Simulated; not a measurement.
# Run report: CH6N2O2W, molecular dynamics (part 1 of 3)

- system: CH6N2O2W, SMILES C[O][W](=[NH])(=[NH])[OH]
- method: RKS revPBE-d3bj/def2-SVP

The geometry comes from this level: PBE0-D4/def2-TZVP. Figures and captions count atoms from 1; the log counts them from 0 in places.

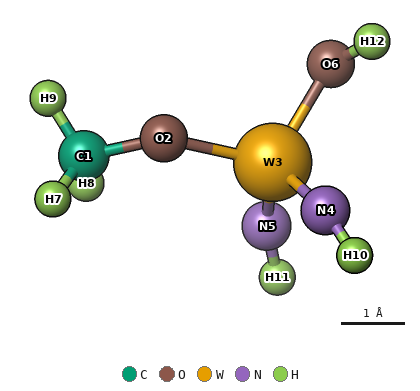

Fig. 1: The starting structure (ball-and-stick view, seen at a tilt; atoms are numbered from 1 in the order of the input). Sticks mark near contacts. Bond lengths as drawn: C–H 1.09 Å, C–O 1.40 Å, H–N 1.01 Å, H–O 0.96 Å, N–W 1.75 Å and O–W 1.88 to 1.91 Å.

Input:
```yaml
crystal:
  periodic: [false, false, false]
  atoms:
    - {symbol: C, position_ang: [-0.140227, -1.677880, 1.408403]}
    - {symbol: O, position_ang: [0.358044, -0.425064, 1.018855]}
    - {symbol: W, position_ang: [0.058316, 0.750841, -0.416101]}
    - {symbol: N, position_ang: [1.593804, 1.105971, -1.180671]}
    - {symbol: N, position_ang: [-1.072029, -0.015732, -1.514101]}
    - {symbol: O, position_ang: [-0.726632, 2.383802, 0.177639]}
    - {symbol: H, position_ang: [0.646989, -2.431720, 1.313685]}
    - {symbol: H, position_ang: [-0.995998, -1.974577, 0.794531]}
    - {symbol: H, position_ang: [-0.451975, -1.627639, 2.455264]}
    - {symbol: H, position_ang: [2.304312, 1.119084, -1.893146]}
    - {symbol: H, position_ang: [-1.384714, -0.383899, -2.397931]}
    - {symbol: H, position_ang: [-0.189890, 3.176792, 0.233574]}
basis:
  gaussian: {orbitals: def2-SVP}
hamiltonian: {xc: {name: revPBE}, dispersion: d3bj}
md: {timestep: 1 fs, n_steps: 50, ensemble: nve, temperature: 1500, initial_velocities: maxwell_boltzmann, seed: 695}
```

Run on 4 threads of Arm Neoverse V2, 23 GiB of memory available, shared host.

Launch command:
```bash
dft run in.yaml --threads 4 --pin off --events-out ev --progress --plain --max-ram 11315MiB
```

What the program printed:
```
Functional definition: revPBE
  name "revPBE"
  cite "Zhang & Yang, Phys. Rev. Lett. 80, 890 (1998) doi:10.1103/PhysRevLett.80.890"
  cite "Perdew, Burke & Ernzerhof, Phys. Rev. Lett. 77, 3865 (1996) doi:10.1103/PhysRevLett.77.3865"
  parameter kappa = 1.245
  parameter beta = 0.06672455060314922
  exchange = pbe_x(kappa = kappa, mu = beta*pi^2/3)
  correlation = pbe_c(beta = beta)
1443 factors; their error is unknown
mean field evaluation 1: about -10002.7899 eV, gradient 1.2e2 eV
mean field evaluation 2: about -9811.3065 eV, gradient 2.8e2 eV
mean field evaluation 4: about -10029.1144 eV, gradient 3.3e1 eV
mean field evaluation 8: about -10031.2255 eV, gradient 1.6e0 eV
mean field evaluation 16: about -10031.1653 eV, gradient 2.3e-3 eV
mean field -10031.16525222 eV, -368.6385236510 hartree, gradient 1.1e-5 eV, S^2 0.000000; 0 other end points of the search recorded, 0 dependent functions left out
the calculation of the forces begins
reference -10031.16533833 eV, -368.6385268156 hartree; 28, 28 occupied and 104, 104 virtual orbitals, 1443 factors
md step     0: t =     0.00 fs  T =  1500.0 K  F+E_penalty+E_count = -10031.79011061 eV  E_kin = 1.938900 eV  conserved = -10029.85121063 eV  (34 SCF iters)
these checks for a lower state are left out or cut short: starts, cluster_reference, orbital_swaps, neighbouring_geometries, increment
1443 factors; their error is unknown
mean field -10031.08818178 eV, -368.6356913648 hartree, gradient 1.1e-5 eV, S^2 0.000000; 0 other end points of the search recorded, 0 dependent functions left out
the calculation of the forces begins
reference -10031.08826757 eV, -368.6356945172 hartree; 28, 28 occupied and 104, 104 virtual orbitals, 1443 factors
md step     1: t =     1.00 fs  T =  1443.5 K  F+E_penalty+E_count = -10031.71137456 eV  E_kin = 1.865804 eV  conserved = -10029.84557016 eV  (35 SCF iters, 23 dispersion substeps)
[... from here on the SCF iterations and repeated set-up lines of each step are left out, up to the last step ...]
md step     2: t =     2.00 fs  T =  1286.8 K  F+E_penalty+E_count = -10031.49985440 eV  E_kin = 1.663343 eV  conserved = -10029.83651110 eV  (34 SCF iters, 23 dispersion substeps)
md step     3: t =     3.00 fs  T =  1124.7 K  F+E_penalty+E_count = -10031.28870732 eV  E_kin = 1.453826 eV  conserved = -10029.83488154 eV  (34 SCF iters, 23 dispersion substeps)
md step     4: t =     4.00 fs  T =   994.9 K  F+E_penalty+E_count = -10031.12095049 eV  E_kin = 1.286064 eV  conserved = -10029.83488636 eV  (34 SCF iters, 23 dispersion substeps)
md step     5: t =     5.00 fs  T =   897.3 K  F+E_penalty+E_count = -10030.99608732 eV  E_kin = 1.159853 eV  conserved = -10029.83623461 eV  (34 SCF iters, 23 dispersion substeps)
md step     6: t =     6.00 fs  T =   815.3 K  F+E_penalty+E_count = -10030.89075018 eV  E_kin = 1.053886 eV  conserved = -10029.83686415 eV  (36 SCF iters, 23 dispersion substeps)
md step     7: t =     7.00 fs  T =   750.2 K  F+E_penalty+E_count = -10030.80119223 eV  E_kin = 0.969747 eV  conserved = -10029.83144503 eV  (35 SCF iters, 23 dispersion substeps)
md step     8: t =     8.00 fs  T =   754.3 K  F+E_penalty+E_count = -10030.80336190 eV  E_kin = 0.975067 eV  conserved = -10029.82829444 eV  (36 SCF iters, 23 dispersion substeps)
md step     9: t =     9.00 fs  T =   852.7 K  F+E_penalty+E_count = -10030.93727315 eV  E_kin = 1.102250 eV  conserved = -10029.83502335 eV  (35 SCF iters, 23 dispersion substeps)
md step    10: t =    10.00 fs  T =   977.3 K  F+E_penalty+E_count = -10031.10675643 eV  E_kin = 1.263301 eV  conserved = -10029.84345504 eV  (36 SCF iters, 23 dispersion substeps)
md step    11: t =    11.00 fs  T =  1042.8 K  F+E_penalty+E_count = -10031.19204646 eV  E_kin = 1.347889 eV  conserved = -10029.84415787 eV  (36 SCF iters, 23 dispersion substeps)
md step    12: t =    12.00 fs  T =  1051.4 K  F+E_penalty+E_count = -10031.19479333 eV  E_kin = 1.359095 eV  conserved = -10029.83569878 eV  (36 SCF iters, 23 dispersion substeps)
md step    13: t =    13.00 fs  T =  1079.5 K  F+E_penalty+E_count = -10031.23165482 eV  E_kin = 1.395345 eV  conserved = -10029.83630995 eV  (35 SCF iters, 23 dispersion substeps)
md step    14: t =    14.00 fs  T =  1121.2 K  F+E_penalty+E_count = -10031.29560515 eV  E_kin = 1.449283 eV  conserved = -10029.84632262 eV  (35 SCF iters, 23 dispersion substeps)
md step    15: t =    15.00 fs  T =  1085.9 K  F+E_penalty+E_count = -10031.25077419 eV  E_kin = 1.403609 eV  conserved = -10029.84716526 eV  (35 SCF iters, 23 dispersion substeps)
md step    16: t =    16.00 fs  T =   963.8 K  F+E_penalty+E_count = -10031.08243275 eV  E_kin = 1.245871 eV  conserved = -10029.83656138 eV  (36 SCF iters, 23 dispersion substeps)
md step    17: t =    17.00 fs  T =   858.4 K  F+E_penalty+E_count = -10030.93930014 eV  E_kin = 1.109567 eV  conserved = -10029.82973329 eV  (34 SCF iters, 23 dispersion substeps)
md step    18: t =    18.00 fs  T =   835.3 K  F+E_penalty+E_count = -10030.91597285 eV  E_kin = 1.079734 eV  conserved = -10029.83623908 eV  (34 SCF iters, 23 dispersion substeps)
md step    19: t =    19.00 fs  T =   840.9 K  F+E_penalty+E_count = -10030.92770457 eV  E_kin = 1.086963 eV  conserved = -10029.84074158 eV  (37 SCF iters, 23 dispersion substeps)
md step    20: t =    20.00 fs  T =   823.7 K  F+E_penalty+E_count = -10030.90322315 eV  E_kin = 1.064747 eV  conserved = -10029.83847664 eV  (35 SCF iters, 23 dispersion substeps)
md step    21: t =    21.00 fs  T =   793.3 K  F+E_penalty+E_count = -10030.86395280 eV  E_kin = 1.025470 eV  conserved = -10029.83848254 eV  (34 SCF iters, 23 dispersion substeps)
md step    22: t =    22.00 fs  T =   758.8 K  F+E_penalty+E_count = -10030.81884484 eV  E_kin = 0.980844 eV  conserved = -10029.83800089 eV  (35 SCF iters, 23 dispersion substeps)
md step    23: t =    23.00 fs  T =   743.7 K  F+E_penalty+E_count = -10030.79281033 eV  E_kin = 0.961335 eV  conserved = -10029.83147496 eV  (35 SCF iters, 23 dispersion substeps)
md step    24: t =    24.00 fs  T =   798.0 K  F+E_penalty+E_count = -10030.86697061 eV  E_kin = 1.031501 eV  conserved = -10029.83547003 eV  (34 SCF iters, 23 dispersion substeps)
md step    25: t =    25.00 fs  T =   881.8 K  F+E_penalty+E_count = -10030.98440527 eV  E_kin = 1.139878 eV  conserved = -10029.84452743 eV  (35 SCF iters, 23 dispersion substeps)
md step    26: t =    26.00 fs  T =   917.0 K  F+E_penalty+E_count = -10031.02656716 eV  E_kin = 1.185264 eV  conserved = -10029.84130292 eV  (35 SCF iters, 23 dispersion substeps)
md step    27: t =    27.00 fs  T =   912.1 K  F+E_penalty+E_count = -10031.01857047 eV  E_kin = 1.179027 eV  conserved = -10029.83954371 eV  (35 SCF iters, 23 dispersion substeps)
md step    28: t =    28.00 fs  T =   884.6 K  F+E_penalty+E_count = -10030.98348578 eV  E_kin = 1.143390 eV  conserved = -10029.84009584 eV  (35 SCF iters, 23 dispersion substeps)
md step    29: t =    29.00 fs  T =   836.7 K  F+E_penalty+E_count = -10030.91813786 eV  E_kin = 1.081526 eV  conserved = -10029.83661176 eV  (35 SCF iters, 23 dispersion substeps)
md step    30: t =    30.00 fs  T =   804.7 K  F+E_penalty+E_count = -10030.87279021 eV  E_kin = 1.040104 eV  conserved = -10029.83268626 eV  (35 SCF iters, 23 dispersion substeps)
md step    31: t =    31.00 fs  T =   827.8 K  F+E_penalty+E_count = -10030.90426388 eV  E_kin = 1.070045 eV  conserved = -10029.83421893 eV  (36 SCF iters, 23 dispersion substeps)
md step    32: t =    32.00 fs  T =   882.3 K  F+E_penalty+E_count = -10030.98441893 eV  E_kin = 1.140419 eV  conserved = -10029.84400033 eV  (36 SCF iters, 23 dispersion substeps)
md step    33: t =    33.00 fs  T =   865.2 K  F+E_penalty+E_count = -10030.97075863 eV  E_kin = 1.118340 eV  conserved = -10029.85241862 eV  (36 SCF iters, 23 dispersion substeps)
md step    34: t =    34.00 fs  T =   716.7 K  F+E_penalty+E_count = -10030.76639270 eV  E_kin = 0.926346 eV  conserved = -10029.84004682 eV  (36 SCF iters, 23 dispersion substeps)
md step    35: t =    35.00 fs  T =   572.9 K  F+E_penalty+E_count = -10030.56347052 eV  E_kin = 0.740483 eV  conserved = -10029.82298802 eV  (37 SCF iters, 23 dispersion substeps)
md step    36: t =    36.00 fs  T =   582.2 K  F+E_penalty+E_count = -10030.58781586 eV  E_kin = 0.752513 eV  conserved = -10029.83530320 eV  (36 SCF iters, 23 dispersion substeps)
md step    37: t =    37.00 fs  T =   645.0 K  F+E_penalty+E_count = -10030.68118579 eV  E_kin = 0.833743 eV  conserved = -10029.84744299 eV  (36 SCF iters, 23 dispersion substeps)
md step    38: t =    38.00 fs  T =   626.3 K  F+E_penalty+E_count = -10030.65198599 eV  E_kin = 0.809527 eV  conserved = -10029.84245889 eV  (36 SCF iters, 23 dispersion substeps)
md step    39: t =    39.00 fs  T =   551.6 K  F+E_penalty+E_count = -10030.54658723 eV  E_kin = 0.712998 eV  conserved = -10029.83358919 eV  (36 SCF iters, 23 dispersion substeps)
md step    40: t =    40.00 fs  T =   512.8 K  F+E_penalty+E_count = -10030.49239423 eV  E_kin = 0.662902 eV  conserved = -10029.82949200 eV  (38 SCF iters, 23 dispersion substeps)
md step    41: t =    41.00 fs  T =   561.8 K  F+E_penalty+E_count = -10030.55641847 eV  E_kin = 0.726181 eV  conserved = -10029.83023747 eV  (36 SCF iters, 23 dispersion substeps)
md step    42: t =    42.00 fs  T =   692.7 K  F+E_penalty+E_count = -10030.72958073 eV  E_kin = 0.895443 eV  conserved = -10029.83413796 eV  (36 SCF iters, 23 dispersion substeps)
md step    43: t =    43.00 fs  T =   857.3 K  F+E_penalty+E_count = -10030.94924024 eV  E_kin = 1.108193 eV  conserved = -10029.84104688 eV  (35 SCF iters, 23 dispersion substeps)
md step    44: t =    44.00 fs  T =   977.7 K  F+E_penalty+E_count = -10031.11193206 eV  E_kin = 1.263776 eV  conserved = -10029.84815627 eV  (35 SCF iters, 23 dispersion substeps)
md step    45: t =    45.00 fs  T =   990.5 K  F+E_penalty+E_count = -10031.12738278 eV  E_kin = 1.280276 eV  conserved = -10029.84710697 eV  (36 SCF iters, 23 dispersion substeps)
md step    46: t =    46.00 fs  T =   929.8 K  F+E_penalty+E_count = -10031.03684456 eV  E_kin = 1.201899 eV  conserved = -10029.83494516 eV  (35 SCF iters, 23 dispersion substeps)
md step    47: t =    47.00 fs  T =   912.1 K  F+E_penalty+E_count = -10031.01386589 eV  E_kin = 1.178925 eV  conserved = -10029.83494056 eV  (36 SCF iters, 23 dispersion substeps)
md step    48: t =    48.00 fs  T =   938.5 K  F+E_penalty+E_count = -10031.05923305 eV  E_kin = 1.213159 eV  conserved = -10029.84607401 eV  (36 SCF iters, 23 dispersion substeps)
md step    49: t =    49.00 fs  T =   908.7 K  F+E_penalty+E_count = -10031.01881333 eV  E_kin = 1.174634 eV  conserved = -10029.84417960 eV  (36 SCF iters, 23 dispersion substeps)
these checks for a lower state are left out or cut short: starts, cluster_reference, orbital_swaps, neighbouring_geometries, increment
1443 factors; their error is unknown
mean field -10030.26743402 eV, -368.6055294408 hartree, gradient 1.8e-5 eV, S^2 0.000000; 0 other end points of the search recorded, 0 dependent functions left out
the calculation of the forces begins
reference -10030.26752030 eV, -368.6055326117 hartree; 28, 28 occupied and 104, 104 virtual orbitals, 1443 factors
1443 factors; their error is unknown
mean field evaluation 448: about -10030.2674 eV, gradient 2.5e-4 eV
mean field -10030.26743402 eV, -368.6055294408 hartree, gradient 2.2e-5 eV, S^2 0.000000; 1 other end points of the search recorded, 0 dependent functions left out
the calculation of the forces begins
reference -10030.26752030 eV, -368.6055326117 hartree; 28, 28 occupied and 104, 104 virtual orbitals, 1443 factors
md step    50: t =    50.00 fs  T =   816.3 K  F+E_penalty+E_count = -10030.89268211 eV  E_kin = 1.055173 eV  conserved = -10029.83750900 eV  (36 SCF iters, 23 dispersion substeps)
```

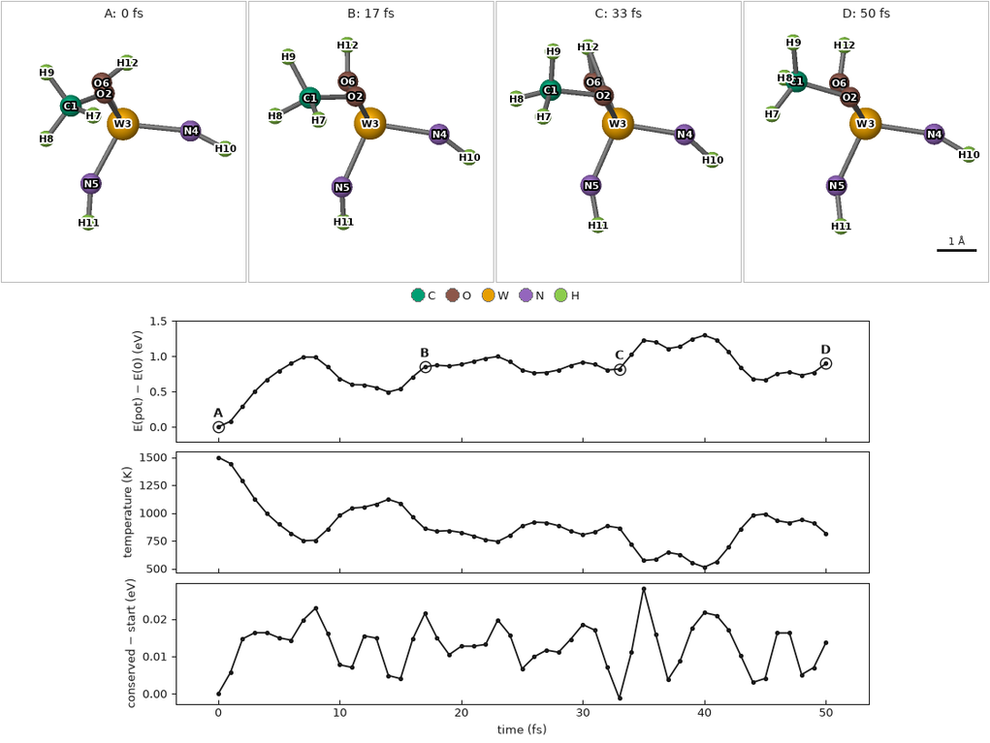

Fig. 2: Frames of the molecular dynamics (ball-and-stick, seen at a tilt) above the curves, on which the letters mark them. The trajectory kept here has 51 frames over 50 fs. The temperature starts at 1500 K, ranges from 513 to 1500 K and averages 793 K over the second half. The potential energy ends 0.897 eV above its first value. The conserved quantity stays within 0.029 eV. After an unweighted best fit of the last frame on the first, the root-mean-square displacement is 0.80 Å, and H8 has moved furthest (1.52 Å).

```
Total energy: -10030.89276839 eV, -368.6285100550 hartree
Atom 0 at    -0.412149    -1.266879     1.735508 Å, force    -0.438160     1.069744    -0.508491 eV/Å
Atom 1 at     0.595718    -0.686904     0.831298 Å, force     0.405677    -0.647323     0.195206 eV/Å
Atom 2 at     0.079610     0.730842    -0.423364 Å, force     0.829439    -0.411268    -1.658776 eV/Å
Atom 3 at     1.548804     1.308263    -1.276363 Å, force    -0.027488    -0.358567     0.591976 eV/Å
Atom 4 at    -1.009604     0.109880    -1.702863 Å, force     0.277186    -1.277046    -0.721345 eV/Å
Atom 5 at    -0.926679     2.172224     0.340186 Å, force    -0.170791     0.317459     0.801544 eV/Å
Atom 6 at    -0.951555    -2.198572     1.316990 Å, force     0.946395     0.829045     0.384358 eV/Å
Atom 7 at    -1.121773    -0.397519     1.627962 Å, force    -0.815429    -0.977708     1.432416 eV/Å
Atom 8 at    -0.045957    -1.432478     2.848833 Å, force    -0.348020     0.360584    -1.976980 eV/Å
Atom 9 at     2.203437     1.474447    -2.068902 Å, force    -0.604033    -0.079090     0.522161 eV/Å
Atom 10 at    -1.010762    -0.458161    -2.620622 Å, force    -0.094070     1.195287     1.502430 eV/Å
Atom 11 at    -0.627479     2.598069     1.178332 Å, force     0.039296    -0.021117    -0.564498 eV/Å
Dipole moment:     0.020200    -0.090431     0.250355 e Å
```

Trajectory as extended XYZ (Å, eV, eV/Å), 38 of the 51 frames kept, from step=0 to step=50:
```
12
Properties=species:S:1:pos:R:3:forces:R:3 step=0 time_fs=0.0 energy=-10031.79011 temperature=1500.0
C    -0.1402   -1.6779    1.4084    0.1024   0.1785  -0.0457
O     0.3580   -0.4251    1.0189    0.2839  -0.1116   0.4290
W     0.0583    0.7508   -0.4161   -0.1469   0.3016   0.6052
N     1.5938    1.1060   -1.1807    0.5227   0.1948  -0.1119
N    -1.0720   -0.0157   -1.5141   -0.4726  -0.2582  -0.1715
O    -0.7266    2.3838    0.1776   -0.7179   0.0347   0.1340
H     0.6470   -2.4317    1.3137    0.4058  -0.4721  -0.0308
H    -0.9960   -1.9746    0.7945   -0.4799  -0.2196  -0.3035
H    -0.4520   -1.6276    2.4553   -0.1883  -0.0257   0.5844
H     2.3043    1.1191   -1.8931    0.5356   0.0103  -0.5027
H    -1.3847   -0.3839   -2.3979   -0.2502  -0.2748  -0.6367
H    -0.1899    3.1768    0.2336    0.4053   0.6422   0.0501
12
Properties=species:S:1:pos:R:3:forces:R:3 step=1 time_fs=1.0 energy=-10031.71138 temperature=1443.5
C    -0.1624   -1.6585    1.4111    1.5748  -1.1999  -1.2071
O     0.3675   -0.4326    1.0133    0.1087   0.2398   0.0810
W     0.0584    0.7500   -0.4153    0.0797   0.5095   0.5654
N     1.5916    1.1079   -1.1870    0.7656   0.1782  -0.3103
N    -1.0624   -0.0152   -1.5173   -1.0997  -0.7978  -1.5277
O    -0.7302    2.3816    0.1788   -0.3116   0.7277   0.2405
H     0.6663   -2.4246    1.3159   -0.4785   0.1230  -0.0042
H    -1.0198   -2.0223    0.8144   -0.2629   0.1895  -0.0220
H    -0.3655   -1.5894    2.4474   -0.8019  -0.0438   1.8347
H     2.2969    1.1315   -1.9164    0.2428   0.0068  -0.2215
H    -1.3917   -0.3676   -2.4392    0.2189   0.2108   0.6317
H    -0.2106    3.1982    0.3055   -0.0359  -0.1439  -0.0606
```
